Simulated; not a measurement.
**C7H8O: a spread of methods and bases**

How do the results and run time of C7H8O respond when the settings are drawn wide?

Program: an electronic-structure code, Gaussian basis. Level of theory: the settings change from run to run. These are calculated values, not measurements.

### 1 The relaxed structure

An earlier PBE0-D4 in a triple-zeta def2 set relaxation fixed the geometry.

SMILES `Cc1cccc(O)c1`, 16 atoms, charge 0, spin multiplicity 1.

Atoms are counted from 1 here; the program's logs count them from 0.

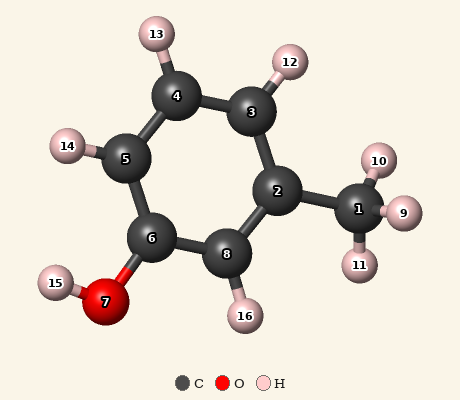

The structure; carbon dark grey, oxygen red, hydrogen pink; atoms are numbered from 1 in the order of the file.

### 2 BHLYP/pcseg-2

in.yaml reads:

```yaml
crystal:
  periodic: [false, false, false]
  atoms:
    - {symbol: C, position_ang: [0.739276, -1.788485, 1.435847]}
    - {symbol: C, position_ang: [0.373649, -0.675212, 0.501887]}
    - {symbol: C, position_ang: [1.351699, -0.022563, -0.245504]}
    - {symbol: C, position_ang: [1.006868, 1.025342, -1.082348]}
    - {symbol: C, position_ang: [-0.311136, 1.439402, -1.191844]}
    - {symbol: C, position_ang: [-1.290099, 0.789162, -0.451212]}
    - {symbol: O, position_ang: [-2.600410, 1.137723, -0.512419]}
    - {symbol: C, position_ang: [-0.946778, -0.261873, 0.388631]}
    - {symbol: H, position_ang: [0.949511, -1.400844, 2.437571]}
    - {symbol: H, position_ang: [1.632481, -2.314786, 1.094874]}
    - {symbol: H, position_ang: [-0.071478, -2.513126, 1.529747]}
    - {symbol: H, position_ang: [2.385766, -0.340231, -0.171298]}
    - {symbol: H, position_ang: [1.772290, 1.527738, -1.663058]}
    - {symbol: H, position_ang: [-0.579278, 2.259070, -1.851836]}
    - {symbol: H, position_ang: [-2.703051, 1.869587, -1.126780]}
    - {symbol: H, position_ang: [-1.732312, -0.753504, 0.951843]}
basis:
  gaussian: {orbitals: pcseg-2}
hamiltonian: {xc: {name: BHLYP}}
output: {forces: true}
```

Launch:

```
$ dft run in.yaml --threads 2 --pin off --events-out ev --progress --plain --max-ram 32768MiB --backend cuda --devices 0, --max-vram 18GiB
```

The log of the run:

```text
Functional definition: BHLYP
  name "BHLYP"
  cite "Becke, J. Chem. Phys. 98, 1372 (1993) doi:10.1063/1.464304"
  cite "Becke, Phys. Rev. A 38, 3098 (1988) doi:10.1103/PhysRevA.38.3098"
  cite "Lee, Yang & Parr, Phys. Rev. B 37, 785 (1988) doi:10.1103/PhysRevB.37.785"
  parameter a = 0.5
  exchange = (1 - a)*b88_x + a*exact_x
  correlation = lyp_c
1888 factors; their error is unknown
mean field evaluation 1: about -9424.6475 eV, gradient 6.5e1 eV
mean field evaluation 2: about -9427.6003 eV, gradient 5.4e1 eV
mean field evaluation 4: about -9434.2230 eV, gradient 3.9e0 eV
mean field evaluation 8: about -9434.2566 eV, gradient 2.9e-2 eV
mean field evaluation 16: about -9434.3519 eV, gradient 8.7e-4 eV
mean field -9434.35192437 eV, -346.7060383874 hartree, gradient 2.8e-5 eV, S^2 0.000000; 0 other end points of the search recorded, 0 dependent functions left out
the calculation of the forces begins
reference -9434.35214394 eV, -346.7060464564 hartree; 29, 29 occupied and 323, 323 virtual orbitals, 1888 factors
Total energy: -9434.35214394 eV, -346.7060464564 hartree
Atom 0 at     0.739276    -1.788485     1.435847 Å, force     0.082318    -0.221935     0.209673 eV/Å
Atom 1 at     0.373649    -0.675212     0.501887 Å, force    -0.076176     0.211351    -0.169286 eV/Å
Atom 2 at     1.351699    -0.022563    -0.245504 Å, force     0.047951    -0.005468    -0.005914 eV/Å
Atom 3 at     1.006868     1.025342    -1.082348 Å, force     0.043225     0.002587    -0.014744 eV/Å
Atom 4 at    -0.311136     1.439402    -1.191844 Å, force    -0.082183     0.022097    -0.006423 eV/Å
Atom 5 at    -1.290099     0.789162    -0.451212 Å, force     0.210633    -0.113658     0.058363 eV/Å
Atom 6 at    -2.600410     1.137723    -0.512419 Å, force     0.195453     0.489954    -0.458812 eV/Å
Atom 7 at    -0.946778    -0.261873     0.388631 Å, force    -0.054454     0.008298     0.000252 eV/Å
Atom 8 at     0.949511    -1.400844     2.437571 Å, force    -0.060607    -0.116797    -0.292828 eV/Å
Atom 9 at     1.632481    -2.314786     1.094874 Å, force    -0.271160     0.150100     0.100558 eV/Å
Atom 10 at    -0.071478    -2.513126     1.529747 Å, force     0.246035     0.212027    -0.033035 eV/Å
Atom 11 at     2.385766    -0.340231    -0.171298 Å, force    -0.351919     0.114412    -0.031196 eV/Å
Atom 12 at     1.772290     1.527738    -1.663058 Å, force    -0.261916    -0.171717     0.200142 eV/Å
Atom 13 at    -0.579278     2.259070    -1.851836 Å, force     0.090152    -0.277985     0.224310 eV/Å
Atom 14 at    -2.703051     1.869587    -1.126780 Å, force    -0.024170    -0.475274     0.415311 eV/Å
Atom 15 at    -1.732312    -0.753504     0.951843 Å, force     0.266818     0.172009    -0.196372 eV/Å
Dipole moment:     0.118628     0.132507    -0.125733 e Å
```

Wall time 3.9 s (1 × H100 (card shared with other runs) with 2 threads of AMD EPYC 7R13, shared host); peak host memory 0.92 GiB.

Largest force 0.699 eV/Å, dipole 1.05 D.

### 3 B2PLYP/aug-pcseg-2

Options: charge -1, multiplicity 2, coordinates scaled by 0.96, finite nuclei, the search for lower states set to full.

in.yaml reads:

```yaml
crystal:
  periodic: [false, false, false]
  atoms:
    - {symbol: C, position_ang: [0.709705, -1.716945, 1.378413]}
    - {symbol: C, position_ang: [0.358703, -0.648203, 0.481812]}
    - {symbol: C, position_ang: [1.297631, -0.021660, -0.235684]}
    - {symbol: C, position_ang: [0.966593, 0.984328, -1.039054]}
    - {symbol: C, position_ang: [-0.298691, 1.381826, -1.144170]}
    - {symbol: C, position_ang: [-1.238495, 0.757596, -0.433164]}
    - {symbol: O, position_ang: [-2.496394, 1.092214, -0.491923]}
    - {symbol: C, position_ang: [-0.908907, -0.251398, 0.373086]}
    - {symbol: H, position_ang: [0.911531, -1.344810, 2.340068]}
    - {symbol: H, position_ang: [1.567182, -2.222195, 1.051079]}
    - {symbol: H, position_ang: [-0.068618, -2.412601, 1.468557]}
    - {symbol: H, position_ang: [2.290336, -0.326621, -0.164446]}
    - {symbol: H, position_ang: [1.701398, 1.466628, -1.596536]}
    - {symbol: H, position_ang: [-0.556107, 2.168707, -1.777763]}
    - {symbol: H, position_ang: [-2.594929, 1.794804, -1.081709]}
    - {symbol: H, position_ang: [-1.663019, -0.723363, 0.913769]}
basis:
  gaussian: {orbitals: aug-pcseg-2, nuclear_model: gaussian}
total_charge: -1
magnetization: {spin_polarized: true, initial_magnetization: 1}
hamiltonian: {xc: {name: B2PLYP}}
scf: {lower_state_search: full}
```

Same command.

The log of the run:

```text
Functional definition: B2PLYP
  name "B2PLYP"
  cite "Grimme, J. Chem. Phys. 124, 034108 (2006) doi:10.1063/1.2148954"
  cite "Becke, Phys. Rev. A 38, 3098 (1988) doi:10.1103/PhysRevA.38.3098"
  cite "Lee, Yang & Parr, Phys. Rev. B 37, 785 (1988) doi:10.1103/PhysRevB.37.785"
  parameter a = 0.53
  parameter c = 0.27
  exchange = (1 - a)*b88_x + a*exact_x
  correlation = (1 - c)*lyp_c + c*(mp2_os + mp2_ss)
3324 factors; integrals over basis functions are off by at most 9.1e-4 eV
mean field evaluation 1: about -9405.8598 eV, gradient 4.7e1 eV
mean field evaluation 2: about -9406.0694 eV, gradient 4.7e1 eV
mean field evaluation 4: about -9415.5599 eV, gradient 1.6e1 eV
mean field evaluation 8: about -9418.5250 eV, gradient 1.6e0 eV
mean field evaluation 16: about -9418.6279 eV, gradient 6.9e-2 eV
mean field evaluation 32: about -9418.6329 eV, gradient 1.9e-2 eV
mean field evaluation 64: about -9418.5947 eV, gradient 4.9e-1 eV
mean field evaluation 96: about -9418.6478 eV, gradient 2.0e-1 eV
mean field evaluation 128: about -9418.6440 eV, gradient 3.4e-1 eV
mean field evaluation 160: about -9418.6329 eV, gradient 2.6e-2 eV
mean field evaluation 192: about -9411.9959 eV, gradient 3.0e0 eV
mean field evaluation 224: about -9227.5366 eV, gradient 1.5e2 eV
mean field evaluation 256: about -9232.8604 eV, gradient 1.5e2 eV
mean field evaluation 288: about -9223.6300 eV, gradient 1.5e2 eV
mean field evaluation 320: about -9225.5625 eV, gradient 1.5e2 eV
mean field evaluation 352: about -9232.8259 eV, gradient 1.5e2 eV
mean field evaluation 384: about -9418.6538 eV, gradient 4.9e-3 eV
mean field evaluation 416: about -9418.6538 eV, gradient 2.1e-5 eV
mean field evaluation 448: about -9418.6537 eV, gradient 6.6e-3 eV
mean field evaluation 480: about -9418.6538 eV, gradient 2.7e-5 eV
mean field evaluation 512: about -9418.6535 eV, gradient 1.6e-2 eV
mean field evaluation 544: about -9418.6538 eV, gradient 3.4e-5 eV
mean field evaluation 576: about -9418.6532 eV, gradient 1.8e-2 eV
mean field evaluation 608: about -9418.6538 eV, gradient 6.8e-5 eV
mean field evaluation 640: about -9418.6500 eV, gradient 6.5e-2 eV
mean field evaluation 672: about -9418.6538 eV, gradient 3.6e-4 eV
a density is far from that of the atoms, so the factors are made again for it
3420 factors; integrals over basis functions are off by at most 9.0e-4 eV
mean field evaluation 704: about -9406.0694 eV, gradient 4.7e1 eV
mean field evaluation 736: about -9418.6338 eV, gradient 5.3e-2 eV
mean field evaluation 768: about -9418.6020 eV, gradient 3.2e-1 eV
mean field evaluation 800: about -9418.6108 eV, gradient 5.5e-1 eV
mean field evaluation 832: about -9418.4874 eV, gradient 7.8e-1 eV
mean field evaluation 864: about -9418.6530 eV, gradient 7.1e-2 eV
mean field evaluation 896: about -9232.2108 eV, gradient 1.5e2 eV
mean field evaluation 928: about -9234.2292 eV, gradient 1.5e2 eV
mean field evaluation 960: about -9230.7116 eV, gradient 1.4e2 eV
mean field evaluation 992: about -9230.7376 eV, gradient 1.4e2 eV
mean field evaluation 1024: about -9227.6191 eV, gradient 1.5e2 eV
mean field evaluation 1056: about -9417.9418 eV, gradient 8.2e0 eV
mean field evaluation 1088: about -9418.6538 eV, gradient 1.8e-3 eV
mean field evaluation 1120: about -9404.3187 eV, gradient 5.0e1 eV
mean field evaluation 1152: about -9418.6538 eV, gradient 3.7e-3 eV
mean field evaluation 1184: about -9418.6538 eV, gradient 7.6e-6 eV
mean field evaluation 1216: about -9418.6538 eV, gradient 3.2e-3 eV
mean field evaluation 1248: about -9418.6538 eV, gradient 5.2e-6 eV
mean field evaluation 1280: about -9418.6537 eV, gradient 7.9e-3 eV
mean field evaluation 1312: about -9418.6538 eV, gradient 3.6e-5 eV
mean field evaluation 1344: about -9418.6533 eV, gradient 1.5e-2 eV
mean field evaluation 1376: about -9418.6538 eV, gradient 5.8e-5 eV
mean field -9418.65383164 eV, -346.1291441199 hartree, gradient 1.7e-6 eV, S^2 0.750018; 16 other end points of the search recorded, 5 dependent functions left out
8 core orbitals not correlated: weight in the atoms' cores, before any rotation towards them, 1.000 or more for the frozen orbitals, at most 0.000 for the correlated occupied ones
reference -9418.65400072 eV, -346.1291503336 hartree; 22, 21 occupied and 517, 518 virtual orbitals, 3420 factors
second order -44.34086513 eV of doubles, -0.00000000 eV of singles
Total energy: -9430.62603431 eV, -346.5691144530 hartree
```

Wall time 3.3 min (1 × H100 (card shared with other runs) with 2 threads of AMD EPYC 7R13, shared host); peak host memory 4.8 GiB.

⟨S²⟩ 0.750.

### 4 HF/aug-cc-pVTZ

Set apart from the defaults: multiplicity 3, atoms shaken by 0.03 Å, high accuracy, the search for lower states set to light.

in.yaml reads:

```yaml
crystal:
  periodic: [false, false, false]
  atoms:
    - {symbol: C, position_ang: [0.748815, -1.783882, 1.414094]}
    - {symbol: C, position_ang: [0.428922, -0.626653, 0.494333]}
    - {symbol: C, position_ang: [1.388145, -0.023888, -0.257273]}
    - {symbol: C, position_ang: [1.023237, 0.985475, -1.049752]}
    - {symbol: C, position_ang: [-0.305226, 1.468672, -1.195598]}
    - {symbol: C, position_ang: [-1.292154, 0.828518, -0.437228]}
    - {symbol: O, position_ang: [-2.654011, 1.146830, -0.527096]}
    - {symbol: C, position_ang: [-0.944685, -0.286389, 0.432284]}
    - {symbol: H, position_ang: [0.975909, -1.374143, 2.521194]}
    - {symbol: H, position_ang: [1.633631, -2.240229, 1.088622]}
    - {symbol: H, position_ang: [-0.013561, -2.544026, 1.536119]}
    - {symbol: H, position_ang: [2.394490, -0.360164, -0.163185]}
    - {symbol: H, position_ang: [1.784374, 1.577563, -1.685794]}
    - {symbol: H, position_ang: [-0.592314, 2.239311, -1.824597]}
    - {symbol: H, position_ang: [-2.727208, 1.895259, -1.104648]}
    - {symbol: H, position_ang: [-1.739813, -0.761246, 0.968238]}
basis:
  gaussian: {orbitals: aug-cc-pVTZ}
magnetization: {spin_polarized: true, initial_magnetization: 2}
hamiltonian: {xc: {name: HF}}
accuracy: high
scf: {lower_state_search: light}
```

Launched as before.

The log of the run:

```text
Functional definition: HF
  name "HF"
  cite "Fock, Z. Phys. 61, 126 (1930) doi:10.1007/BF01340294"
  parent pbe
  exchange = exact_x
  correlation = 0
8223 factors; integrals over basis functions are off by at most 1.6e-8 eV
mean field evaluation 1: about -9367.8755 eV, gradient 3.6e1 eV
mean field evaluation 2: about -9367.8748 eV, gradient 3.6e1 eV
mean field evaluation 4: about -9375.1548 eV, gradient 4.7e0 eV
mean field evaluation 8: about -9375.3978 eV, gradient 9.2e-1 eV
mean field evaluation 16: about -9376.3234 eV, gradient 4.3e-2 eV
mean field evaluation 32: about -9375.6566 eV, gradient 2.5e0 eV
mean field evaluation 64: about -9376.2790 eV, gradient 1.6e0 eV
mean field evaluation 96: about -9374.5138 eV, gradient 1.3e0 eV
mean field evaluation 128: about -9375.8708 eV, gradient 1.8e-5 eV
mean field -9376.58844928 eV, -344.5832698313 hartree, gradient 1.9e-8 eV, S^2 2.320949; 3 other end points of the search recorded, 0 dependent functions left out
reference -9376.58844928 eV, -344.5832698313 hartree; 30, 28 occupied and 522, 524 virtual orbitals, 8223 factors
Total energy: -9376.58844928 eV, -344.5832698313 hartree
```

Wall time 33 s (1 × H100 (card shared with other runs) with 2 threads of AMD EPYC 7R13, shared host); peak host memory 2 GiB.

⟨S²⟩ 2.321. The spin excess of 0.32 shows a contaminated determinant.

### 5 r2SCAN50/aug-cc-pVDZ

Options: charge +1, multiplicity 2, relativity set to scalar, high accuracy.

in.yaml reads:

```yaml
crystal:
  periodic: [false, false, false]
  atoms:
    - {symbol: C, position_ang: [0.739276, -1.788485, 1.435847]}
    - {symbol: C, position_ang: [0.373649, -0.675212, 0.501887]}
    - {symbol: C, position_ang: [1.351699, -0.022563, -0.245504]}
    - {symbol: C, position_ang: [1.006868, 1.025342, -1.082348]}
    - {symbol: C, position_ang: [-0.311136, 1.439402, -1.191844]}
    - {symbol: C, position_ang: [-1.290099, 0.789162, -0.451212]}
    - {symbol: O, position_ang: [-2.600410, 1.137723, -0.512419]}
    - {symbol: C, position_ang: [-0.946778, -0.261873, 0.388631]}
    - {symbol: H, position_ang: [0.949511, -1.400844, 2.437571]}
    - {symbol: H, position_ang: [1.632481, -2.314786, 1.094874]}
    - {symbol: H, position_ang: [-0.071478, -2.513126, 1.529747]}
    - {symbol: H, position_ang: [2.385766, -0.340231, -0.171298]}
    - {symbol: H, position_ang: [1.772290, 1.527738, -1.663058]}
    - {symbol: H, position_ang: [-0.579278, 2.259070, -1.851836]}
    - {symbol: H, position_ang: [-2.703051, 1.869587, -1.126780]}
    - {symbol: H, position_ang: [-1.732312, -0.753504, 0.951843]}
basis:
  gaussian: {orbitals: aug-cc-pVDZ}
total_charge: 1
magnetization: {spin_polarized: true, initial_magnetization: 1}
hamiltonian: {xc: {name: r2SCAN50}, pseudopotentials: {relativity: scalar}}
accuracy: high
```

Launch:

```
$ dft run in.yaml --threads 2 --pin off --events-out ev --progress --plain --max-ram 32768MiB --backend cpu
```

The log of the run:

```text
Functional definition: r2SCAN50
  name "r2SCAN50"
  cite "Bursch, Neugebauer, Ehlert & Grimme, J. Chem. Phys. 156, 134105 (2022) doi:10.1063/5.0086040"
  cite "Furness, Kaplan, Ning, Perdew & Sun, J. Phys. Chem. Lett. 11, 8208 (2020) doi:10.1021/acs.jpclett.0c02405"
  cite "Furness, Kaplan, Ning, Perdew & Sun, J. Phys. Chem. Lett. 11, 9248 (2020) doi:10.1021/acs.jpclett.0c03077"
  parent r2scan
  parameter a = 0.5
  parameter k0 = 0.174
  parameter k1 = 0.065
  parameter a1 = 4.9479
  exchange = (1 - a)*r2scan_x(k0 = k0, k1 = k1, a1 = a1) + a*exact_x
  correlation = r2scan_c
4909 factors; integrals over basis functions are off by at most 3.1e-9 eV
mean field evaluation 1: about -9415.1084 eV, gradient 4.7e1 eV
mean field evaluation 2: about -9420.2861 eV, gradient 3.5e1 eV
mean field evaluation 4: about -9426.0701 eV, gradient 3.0e0 eV
mean field evaluation 8: about -9426.1324 eV, gradient 2.7e-1 eV
mean field evaluation 16: about -9426.1372 eV, gradient 1.0e-2 eV
mean field evaluation 32: about -9426.1372 eV, gradient 1.2e-4 eV
mean field -9426.13717615 eV, -346.4041519583 hartree, gradient 9.4e-8 eV, S^2 0.815253; 2 other end points of the search recorded, 0 dependent functions left out
reference -9426.13718122 eV, -346.4041521446 hartree; 29, 28 occupied and 227, 228 virtual orbitals, 4909 factors
Total energy: -9426.13718122 eV, -346.4041521446 hartree
Relativity: scalar
```

Wall time 3.2 min (2 threads of AMD EPYC 7R13, shared host); peak memory 3.3 GiB.

⟨S²⟩ 0.815.

### 6 r2SCANh/x2c-TZVPPall

Set apart from the defaults: finite nuclei, D4 dispersion, relativity set to scalar.

in.yaml: that of step 5 with these lines changed.

```diff
@@ -20,6 +20,4 @@
 basis:
-  gaussian: {orbitals: aug-cc-pVDZ}
-total_charge: 1
-magnetization: {spin_polarized: true, initial_magnetization: 1}
-hamiltonian: {xc: {name: r2SCAN50}, pseudopotentials: {relativity: scalar}}
-accuracy: high
+  gaussian: {orbitals: x2c-TZVPPall, nuclear_model: gaussian}
+hamiltonian: {xc: {name: r2SCANh}, dispersion: d4, pseudopotentials: {relativity: scalar}}
+output: {forces: true}
```

Launch:

```
$ dft run in.yaml --threads 2 --pin off --events-out ev --progress --plain --max-ram 32768MiB --backend cuda --devices 0, --max-vram 18GiB
```

The log of the run:

```text
Functional definition: r2SCANh
  name "r2SCANh"
  cite "Bursch, Neugebauer, Ehlert & Grimme, J. Chem. Phys. 156, 134105 (2022) doi:10.1063/5.0086040"
  cite "Furness, Kaplan, Ning, Perdew & Sun, J. Phys. Chem. Lett. 11, 8208 (2020) doi:10.1021/acs.jpclett.0c02405"
  cite "Furness, Kaplan, Ning, Perdew & Sun, J. Phys. Chem. Lett. 11, 9248 (2020) doi:10.1021/acs.jpclett.0c03077"
  parent r2scan
  parameter a = 0.1
  parameter k0 = 0.174
  parameter k1 = 0.065
  parameter a1 = 4.9479
  exchange = (1 - a)*r2scan_x(k0 = k0, k1 = k1, a1 = a1) + a*exact_x
  correlation = r2scan_c
1883 factors; their error is unknown
mean field evaluation 1: about -9424.7922 eV, gradient 7.8e1 eV
mean field evaluation 2: about -9419.1756 eV, gradient 9.1e1 eV
mean field evaluation 4: about -9438.5136 eV, gradient 8.4e0 eV
mean field evaluation 8: about -9438.6747 eV, gradient 8.3e-1 eV
mean field evaluation 16: about -9438.6756 eV, gradient 3.9e-4 eV
mean field -9438.67558947 eV, -346.8649301489 hartree, gradient 7.0e-5 eV, S^2 0.000000; 0 other end points of the search recorded, 0 dependent functions left out
the calculation of the forces begins
reference -9438.67560143 eV, -346.8649305883 hartree; 29, 29 occupied and 331, 331 virtual orbitals, 1883 factors
Total energy: -9438.79047885 eV, -346.8691522559 hartree
Relativity: scalar
Atom 0 at     0.739276    -1.788485     1.435847 Å, force     0.025012    -0.093862     0.057939 eV/Å
Atom 1 at     0.373649    -0.675212     0.501887 Å, force     0.003661    -0.006553    -0.003760 eV/Å
Atom 2 at     1.351699    -0.022563    -0.245504 Å, force     0.111960    -0.029143     0.007715 eV/Å
Atom 3 at     1.006868     1.025342    -1.082348 Å, force     0.067615     0.048034    -0.055429 eV/Å
Atom 4 at    -0.311136     1.439402    -1.191844 Å, force    -0.019040     0.092296    -0.075046 eV/Å
Atom 5 at    -1.290099     0.789162    -0.451212 Å, force     0.109204    -0.015451    -0.005316 eV/Å
Atom 6 at    -2.600410     1.137723    -0.512419 Å, force    -0.133653     0.101848    -0.064145 eV/Å
Atom 7 at    -0.946778    -0.261873     0.388631 Å, force    -0.106649    -0.049274     0.064520 eV/Å
Atom 8 at     0.949511    -1.400844     2.437571 Å, force    -0.015308    -0.029855    -0.072723 eV/Å
Atom 9 at     1.632481    -2.314786     1.094874 Å, force    -0.067981     0.047094     0.030008 eV/Å
Atom 10 at    -0.071478    -2.513126     1.529747 Å, force     0.061680     0.061571    -0.001863 eV/Å
Atom 11 at     2.385766    -0.340231    -0.171298 Å, force    -0.072368     0.020072    -0.002720 eV/Å
Atom 12 at     1.772290     1.527738    -1.663058 Å, force    -0.054757    -0.034485     0.040247 eV/Å
Atom 13 at    -0.579278     2.259070    -1.851836 Å, force     0.010535    -0.056511     0.046440 eV/Å
Atom 14 at    -2.703051     1.869587    -1.126780 Å, force     0.028464    -0.089312     0.071787 eV/Å
Atom 15 at    -1.732312    -0.753504     0.951843 Å, force     0.051625     0.033530    -0.037655 eV/Å
Dipole moment:     0.069443     0.136605    -0.119107 e Å
```

It took 8 s on 1 × H100 (card shared with other runs) with 2 threads of AMD EPYC 7R13, shared host; peak host memory 0.96 GiB.

Largest force 0.180 eV/Å, dipole 0.93 D.

(Continued in part 2 of 2.)
